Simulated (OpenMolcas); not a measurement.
**Multiconfigurational calculation for V²⁺**

V²⁺, among 6 point charges of −1.5 e at 1.83 Å, trigonal prism (D3h), whose field is part of the energies. Computed at this level: state-averaged CASSCF, active space 3 electrons in the shell 3d, basis ANO-RCC-VDZP, DKH2 scalar Hamiltonian, spin-orbit coupling by RASSI with atomic mean-field integrals (OpenMolcas).

## The program's output (extracts)
```
--- SEWARD ---
Basis set label: V.ANO-RCC...5S4P2D1F.

      Electronic valence basis set:
      ------------------
      Associated Effective Charge  23.000000 au
      Associated Actual Charge     23.000000 au
      Nuclear Model: Point charge

      Shell  nPrim  nBasis  Cartesian Spherical Contaminant
         s      21       5        X
         p      15       4        X
         d      10       2                 X
         f       6       1                 X
                  Relativistic Douglas-Kroll-Hess integrals:
                    - DKH order of Hamiltonian: 2
                    - DKH order of Properties : 0
                  Atomic mean-field integrals
--- RASSCF ---
Wave function specifications:
      -----------------------------

      Number of closed shell electrons          18
      Number of electrons in active shells       3
      Max number of holes in RAS1 space          0
      Max nr of electrons in RAS3 space          0
      Number of inactive orbitals                9
      Number of active orbitals                  5
      Number of secondary orbitals              20
      Spin quantum number                      1.5
      State symmetry                             1
Orbital specifications:
      -----------------------

      Symmetry species                           1
                                                 a
      Frozen orbitals                            0
      Inactive orbitals                          9
      Active orbitals                            5
      RAS1 orbitals                              0
      RAS2 orbitals                              5
      RAS3 orbitals                              0
      Secondary orbitals                        20
      Deleted orbitals                           0
      Number of basis functions                 34
      Number of CSFs                            10
      Number of root(s) required                10
      Iter CI   SX   CI       RASSCF       Energy    max ROT     max BLB   max BLB  Level Ln srch  Step   QN
          iter iter root      energy       change     param      element    value   shift minimum  type update
 Nr of preliminary CI iterations:   1
        1   1    6    0  -952.59301968    0.00E+00   1.72E-01*   9  22 1 -1.44E-01*  0.00   0.00    SX    NO
        2   1    7    0  -952.60963809   -1.66E-02*  1.08E-01*   7  20 1  1.15E-01*  0.11   0.00    SX    NO
        3   1    6    0  -952.61509950   -5.46E-03* -8.33E-02    9  22 1 -8.28E-02*  0.00   0.00    SX    NO
        4   1    6    0  -952.61718810   -2.09E-03*  7.00E-02    7  20 1  6.91E-02*  0.08   0.00    SX    NO
        5   1    6    0  -952.61900950   -1.82E-03* -2.77E-02    9  22 1 -5.65E-02*  0.00   0.55    LS   YES
        6   1    6    0  -952.62260693   -3.60E-03* -3.66E-03    9  22 1 -6.65E-03*  0.03   1.13    QN   YES
        7   1    4    0  -952.62265581   -4.89E-05* -3.65E-05    9  22 1 -1.36E-04*  0.04   1.01    QN   YES
        8   1    3    0  -952.62265582   -8.36E-09   1.46E-06    9  22 1 -1.07E-05   0.04   1.02    QN   YES
      Convergence after  8 iterations
        9   1    3    0  -952.62265582   -3.30E-11   1.46E-06    9  22 1 -1.56E-06   0.04   1.02    QN   YES
      Natural orbitals and occupation numbers for root  1
      sym 1:   0.964909   0.035091   1.000000   0.035091   0.964909
      Natural orbitals and occupation numbers for root  2
      sym 1:   0.786105   0.786105   0.213895   0.213895   1.000000
      Natural orbitals and occupation numbers for root  3
      sym 1:   0.786104   0.213896   1.000000   0.786104   0.213896
::    RASSCF root number  1 Total energy:   -952.67968778
::    RASSCF root number  2 Total energy:   -952.65351539
::    RASSCF root number  3 Total energy:   -952.65351538
::    RASSCF root number  4 Total energy:   -952.64276358
::    RASSCF root number  5 Total energy:   -952.64276358
::    RASSCF root number  6 Total energy:   -952.61645715
::    RASSCF root number  7 Total energy:   -952.61645714
::    RASSCF root number  8 Total energy:   -952.59015472
::    RASSCF root number  9 Total energy:   -952.59015471
::    RASSCF root number 10 Total energy:   -952.54108872
--- RASSCF ---
Wave function specifications:
      -----------------------------

      Number of closed shell electrons          18
      Number of electrons in active shells       3
      Max number of holes in RAS1 space          0
      Max nr of electrons in RAS3 space          0
      Number of inactive orbitals                9
      Number of active orbitals                  5
      Number of secondary orbitals              20
      Spin quantum number                      0.5
      State symmetry                             1
Orbital specifications:
      -----------------------

      Symmetry species                           1
                                                 a
      Frozen orbitals                            0
      Inactive orbitals                          9
      Active orbitals                            5
      RAS1 orbitals                              0
      RAS2 orbitals                              5
      RAS3 orbitals                              0
      Secondary orbitals                        20
      Deleted orbitals                           0
      Number of basis functions                 34
      Number of CSFs                            40
      Number of root(s) required                40
      Iter CI   SX   CI       RASSCF       Energy    max ROT     max BLB   max BLB  Level Ln srch  Step   QN
          iter iter root      energy       change     param      element    value   shift minimum  type update
 Nr of preliminary CI iterations:   1
        1   1    3    0  -952.53079555    0.00E+00  -3.51E-02   10  23 1 -1.07E-02*  0.02   0.00    SX    NO
        2   1    6    0  -952.53142031   -6.25E-04*  2.72E-02    8  21 1 -2.77E-02*  0.00   0.00    SX    NO
        3   1    6    0  -952.53150480   -8.45E-05* -2.74E-02    8  21 1  2.21E-02*  0.02   0.00    SX    NO
        4   1    6    0  -952.53155742   -5.26E-05* -2.60E-02    7  20 1 -2.17E-02*  0.00   0.00    SX    NO
        5   1    6    0  -952.53161377   -5.64E-05*  1.21E-02    7  20 1  2.06E-02*  0.01   0.51    LS   YES
        6   1    5    0  -952.53213665   -5.23E-04* -5.87E-04    9  22 1  1.03E-03*  0.00   1.05    QN   YES
        7   1    3    0  -952.53213788   -1.24E-06* -4.90E-06    7  17 1  3.74E-06   0.00   0.99    QN   YES
        8   1    2    0  -952.53213788   -1.01E-10  -3.98E-07    9  22 1  8.91E-07   0.00   1.02    QN   YES
      Convergence after  8 iterations
        9   1    2    0  -952.53213788   -2.27E-13  -3.98E-07    9  22 1  1.01E-07   0.00   1.02    QN   YES
      Natural orbitals and occupation numbers for root  1
      sym 1:   0.990703   0.018597   0.981403   0.018597   0.990701
      Natural orbitals and occupation numbers for root  2
      sym 1:   0.990702   0.018597   0.981403   0.018597   0.990702
      Natural orbitals and occupation numbers for root  3
      sym 1:   0.914457   0.087297   0.996489   0.087299   0.914459
::    RASSCF root number  1 Total energy:   -952.61480770
::    RASSCF root number  2 Total energy:   -952.61480770
::    RASSCF root number  3 Total energy:   -952.60097466
::    RASSCF root number  4 Total energy:   -952.60051996
::    RASSCF root number  5 Total energy:   -952.60051996
::    RASSCF root number  6 Total energy:   -952.59041915
::    RASSCF root number  7 Total energy:   -952.59024543
::    RASSCF root number  8 Total energy:   -952.59024543
::    RASSCF root number  9 Total energy:   -952.58164430
::    RASSCF root number 10 Total energy:   -952.58164430
::    RASSCF root number 11 Total energy:   -952.58012773
::    RASSCF root number 12 Total energy:   -952.58012772
::    RASSCF root number 13 Total energy:   -952.57164935
::    RASSCF root number 14 Total energy:   -952.57164935
::    RASSCF root number 15 Total energy:   -952.56185354
::    RASSCF root number 16 Total energy:   -952.56185354
::    RASSCF root number 17 Total energy:   -952.56057678
::    RASSCF root number 18 Total energy:   -952.56057678
::    RASSCF root number 19 Total energy:   -952.55702900
::    RASSCF root number 20 Total energy:   -952.55702899
::    RASSCF root number 21 Total energy:   -952.53970371
::    RASSCF root number 22 Total energy:   -952.53970371
::    RASSCF root number 23 Total energy:   -952.53480129
::    RASSCF root number 24 Total energy:   -952.53467525
::    RASSCF root number 25 Total energy:   -952.53467524
::    RASSCF root number 26 Total energy:   -952.53263518
::    RASSCF root number 27 Total energy:   -952.53263517
::    RASSCF root number 28 Total energy:   -952.52441657
::    RASSCF root number 29 Total energy:   -952.50737933
::    RASSCF root number 30 Total energy:   -952.50737933
--- RASSI ---
SPIN-FREE ENERGIES:
  (Shifted by EMIN (a.u.) =       -952.6796877846)

 SF State       Relative EMIN(au)   Rel lowest level(eV)    D:o, cm**(-1)      L_eff

     1             0.0000000000        0.0000000000              0.0000         2.9
     2             0.0261723928        0.7121870902           5744.1763         2.9
     3             0.0261724000        0.7121872842           5744.1778         2.9
     4             0.0369242005        1.0047586819           8103.9253         3.0
     5             0.0369242005        1.0047586819           8103.9253         3.0
     6             0.0632306364        1.7205932694          13877.5206         3.0
     7             0.0632306439        1.7205934734          13877.5223         3.0
    11             0.0648800828        1.7654769928          14239.5323         4.5
    12             0.0648800828        1.7654769928          14239.5323         4.5
    13             0.0787131206        2.1418931269          17275.5331         3.1
    14             0.0791678212        2.1542661619          17375.3284         3.7
    15             0.0791678232        2.1542662145          17375.3288         3.7
    16             0.0892686393        2.4291234230          19592.2017         2.5
    17             0.0894423570        2.4338505220          19630.3283         4.0
    18             0.0894423570        2.4338505220          19630.3283         4.0
     8             0.0895330613        2.4363187140          19650.2356         1.1
     9             0.0895330727        2.4363190233          19650.2381         1.1
    19             0.0980434868        2.6678991876          21518.0581         5.0
    20             0.0980434868        2.6678991876          21518.0581         5.0
    21             0.0995600582        2.7091671979          21850.9071         3.7
    22             0.0995600602        2.7091672515          21850.9075         3.7
    23             0.1080384315        2.9398754898          23711.6949         1.8
    24             0.1080384375        2.9398756510          23711.6962         1.8
    25             0.1178342453        3.2064331610          25861.6275         4.9
    26             0.1178342453        3.2064331610          25861.6275         4.9
    27             0.1191110021        3.2411754856          26141.8433         4.5
    28             0.1191110042        3.2411755404          26141.8437         4.5
    29             0.1226587862        3.3377156066          26920.4919         4.0
    30             0.1226587979        3.3377159254          26920.4944         4.0
    10             0.1385990671        3.7714727471          30418.9792         1.2
    31             0.1399840731        3.8091606823          30722.9528         4.6
    32             0.1399840731        3.8091606823          30722.9528         4.6
    33             0.1448864985        3.9425624731          31798.9109         3.1
    34             0.1450125370        3.9459921556          31826.5731         3.0
    35             0.1450125449        3.9459923700          31826.5748         3.0
    36             0.1470526074        4.0015052983          32274.3168         2.7
    37             0.1470526113        4.0015054046          32274.3177         2.7
    38             0.1552712119        4.2251449196          34078.0920         4.2
    39             0.1723084558        4.6887519443          37817.3348         3.0
    40             0.1723084558        4.6887519443          37817.3348         3.0
Eigenvalues of complex Hamiltonian:
   -----------------------------------
  (Shifted by EMIN (a.u.) =       -952.6796877846)

 SO State       Relative EMIN(au)   Rel lowest level(eV)    D:o, cm**(-1)     J-value

     1            -0.0000756039        0.0000000000              0.0000         3.3
     2            -0.0000756039        0.0000000000              0.0000         3.3
     3            -0.0000324866        0.0011732798              9.4631         3.0
     4            -0.0000324866        0.0011732798              9.4631         3.0
     5             0.0258017557        0.7041588270           5679.4240         3.1
     6             0.0258017557        0.7041588270           5679.4240         3.1
     7             0.0260436454        0.7107409804           5732.5126         3.3
     8             0.0260436454        0.7107409804           5732.5126         3.3
     9             0.0262806658        0.7171906331           5784.5326         3.3
    10             0.0262806658        0.7171906331           5784.5326         3.3
    11             0.0265208299        0.7237258316           5837.2425         3.0
    12             0.0265208299        0.7237258316           5837.2425         3.0
    13             0.0357054594        0.9736523316           7853.0357         1.6
    14             0.0357054594        0.9736523316           7853.0357         1.6
    15             0.0365011488        0.9953041456           8027.6693         2.0
    16             0.0365011488        0.9953041456           8027.6693         2.0
    17             0.0372887085        1.0167347344           8200.5187         2.1
    18             0.0372887085        1.0167347344           8200.5187         2.1
    19             0.0380669438        1.0379115979           8371.3216         1.7
    20             0.0380669438        1.0379115979           8371.3216         1.7
    21             0.0624785605        1.7021855289          13729.0522         2.6
    22             0.0624785605        1.7021855289          13729.0522         2.6
    23             0.0629928202        1.7161792473          13841.9191         3.0
    24             0.0629928202        1.7161792473          13841.9191         3.0
    25             0.0634792465        1.7294155812          13948.6774         3.0
    26             0.0634792465        1.7294155812          13948.6774         3.0
    27             0.0639366103        1.7418610828          14049.0571         2.6
    28             0.0639366103        1.7418610828          14049.0571         2.6
    29             0.0648333691        1.7662631343          14245.8729         2.5
    30             0.0648333691        1.7662631343          14245.8729         2.5
    31             0.0648906071        1.7678206587          14258.4352         2.5
    32             0.0648906071        1.7678206587          14258.4352         2.5
    33             0.0786299229        2.1416864880          17273.8665         3.1
    34             0.0786299229        2.1416864880          17273.8665         3.1
    35             0.0788641545        2.1480602541          17325.2744         3.2
    36             0.0788641545        2.1480602541          17325.2744         3.2
    37             0.0794083965        2.1628698343          17444.7217         3.2
    38             0.0794083965        2.1628698343          17444.7217         3.2
    39             0.0881818347        2.4016072495          19370.2688         2.0
    40             0.0881818347        2.4016072495          19370.2688         2.0
    41             0.0893105675        2.4323216341          19617.9970         1.6
Weights of the five most important spin-orbit-free states for each spin-orbit state.

 SO State  Total energy (au)           Spin-free states, spin, and weights
 -------------------------------------------------------------------------------------------------------
    1        -0.000076       1 1.5  0.9976    2 1.5  0.0011    3 1.5  0.0011   13 0.5  0.0002   24 0.5  0.0000
    2        -0.000076       1 1.5  0.9976    2 1.5  0.0011    3 1.5  0.0011   13 0.5  0.0002   24 0.5  0.0000
    3        -0.000032       1 1.5  0.9990    2 1.5  0.0004    3 1.5  0.0004   24 0.5  0.0000   23 0.5  0.0000
    4        -0.000032       1 1.5  0.9990    2 1.5  0.0004    3 1.5  0.0004   24 0.5  0.0000   23 0.5  0.0000
    5         0.025802       2 1.5  0.4996    3 1.5  0.4996    1 1.5  0.0007   33 0.5  0.0001   16 0.5  0.0000
    6         0.025802       2 1.5  0.4996    3 1.5  0.4996    1 1.5  0.0007   33 0.5  0.0001   16 0.5  0.0000
    7         0.026044       2 1.5  0.4990    3 1.5  0.4989    1 1.5  0.0014    6 1.5  0.0002    7 1.5  0.0002
    8         0.026044       2 1.5  0.4990    3 1.5  0.4989    1 1.5  0.0014    6 1.5  0.0002    7 1.5  0.0002
    9         0.026281       3 1.5  0.4991    2 1.5  0.4991    1 1.5  0.0009    6 1.5  0.0003    7 1.5  0.0003
   10         0.026281       3 1.5  0.4991    2 1.5  0.4991    1 1.5  0.0009    6 1.5  0.0003    7 1.5  0.0003
   11         0.026521       3 1.5  0.4996    2 1.5  0.4996    6 1.5  0.0002    7 1.5  0.0002   14 0.5  0.0002
   12         0.026521       3 1.5  0.4996    2 1.5  0.4996    6 1.5  0.0002    7 1.5  0.0002   14 0.5  0.0002
```

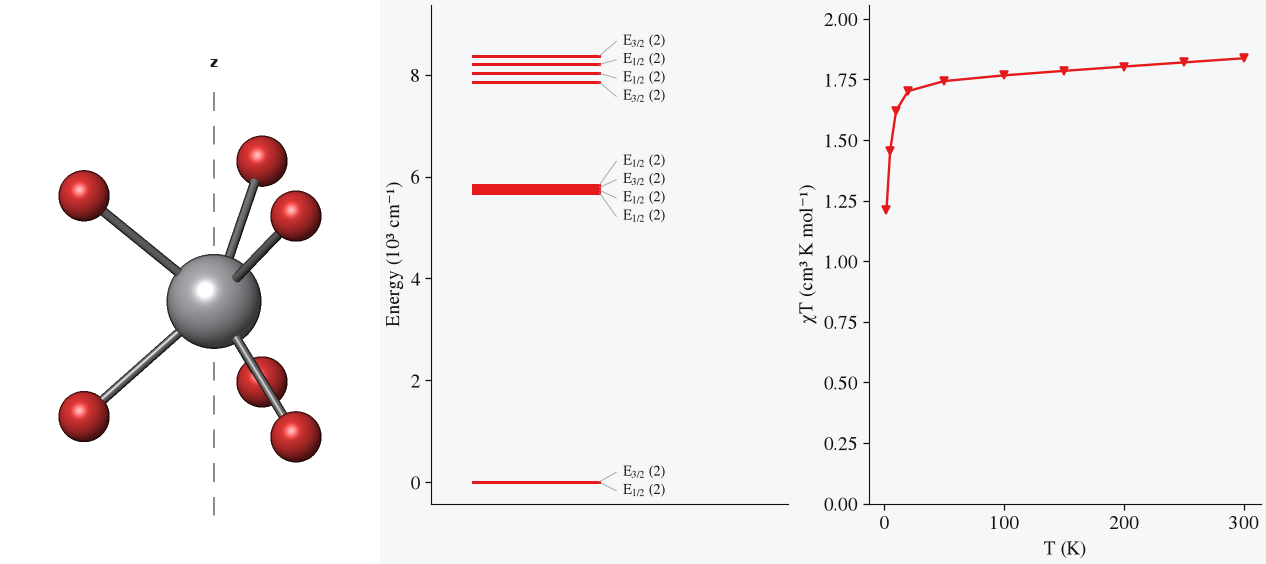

**Figure 1.** V²⁺ (3d³) among 6 point charges of −1.5 e at 1.83 Å, arranged as: trigonal prism (D3h), with its levels and susceptibility. Labels give the representation in O, Td, D4 or D3 as the site allows (double group for half-integer spin) where it could be assigned and, in brackets, the degeneracy; spin-free states, where drawn, share the zero of the spin-orbit levels. Powder susceptibility by Van Vleck's formula. The ground level is E₁/₂, a Kramers doublet, 100 % from states of spin multiplicity 4. Its principal g values are 2.00, 3.77 and 3.77, easy-plane. The next level lies at 9.5 cm⁻¹ (E₃/₂). χT is 1.21 cm³ K mol⁻¹ at 2 K and 1.84 at 300 K, an effective moment of 3.83 μB.

## Input file
```
&GATEWAY
Coord
1

V 0.0 0.0 0.0
Basis=ANO-RCC-VDZP
Group=NoSym
NoMove
AngMom=0.0 0.0 0.0
AMFI
XField
6 Angstrom 0
1.383212 0.000000 1.198176 -1.500000
-0.691606 1.197897 1.198176 -1.500000
-0.691606 -1.197897 1.198176 -1.500000
1.383212 0.000000 -1.198176 -1.500000
-0.691606 1.197897 -1.198176 -1.500000
-0.691606 -1.197897 -1.198176 -1.500000
&SEWARD
&RASSCF
FileOrb=start.orb
Symmetry=1
Spin=4
nActEl=3 0 0
Inactive=9
Ras2=5
CIRoot=10 10 1
SDav=10
CIMx=300
Iter=120 100
PrWF=0.3
OrbListing=Nothing
MaxOrb=0
SupSym
1
10 10 11 12 13 14 23 24 25 26 27
>>> COPY $Project.JobIph JOB001
&RASSCF
FileOrb=start.orb
Symmetry=1
Spin=2
nActEl=3 0 0
Inactive=9
Ras2=5
CIRoot=40 40 1
SDav=40
CIMx=300
Iter=120 100
PrWF=0.3
OrbListing=Nothing
MaxOrb=0
SupSym
1
10 10 11 12 13 14 23 24 25 26 27
>>> COPY $Project.JobIph JOB002
&RASSI
NrOfJobIphs=2 10 40
1 2 3 4 5 6 7 8 9 10
1 2 3 4 5 6 7 8 9 10 11 12 13 14 15 16 17 18 19 20 21 22 23 24 25 26 27
28 29 30 31 32 33 34 35 36 37 38 39 40
IphNames
JOB001
JOB002
EJob
SpinOrbit
DIPRint=1.0
SOCoupling=1000.0
Subsets=2
Property=9
'ANGMOM' 1 'ANGMOM' 2 'ANGMOM' 3 'MLTPL  1' 1 'MLTPL  1' 2 'MLTPL  1' 3
'AMFI' 1 'AMFI' 2 'AMFI' 3
SOProperty=3
'ANGMOM' 1 'ANGMOM' 2 'ANGMOM' 3
```

The file start.orb holds starting orbitals from an earlier step. A driver script formed the levels outside the program, from RASSI's spin-orbit matrix and the active-space energies, averaged over the components of each term or state.

Command:
```bash
OMP_NUM_THREADS=1 MOLCAS_MEM=1689 MOLCAS_PROJECT=a pymolcas a.inp > a.log  # once for each step of the input, in one work folder
```

## Results in brief

| quantity | value |
| --- | --- |
| outcome | converged |
| energy of the lowest spin-free term | −952.67969 hartree |
| energy of the lowest spin-orbit level | −952.67976 hartree |
| largest spread among components of a term | 0.0 cm⁻¹ |
| hardware | 1 thread of Arm Neoverse V2, 24 GiB of memory available, shared host |
| wall time | 8.8 s |

## Remarks

Without dynamic correlation the splittings between terms come out too large, often by 20 to 50 %. To bear in mind: point charges lack covalency, field too small at true ligand charges.
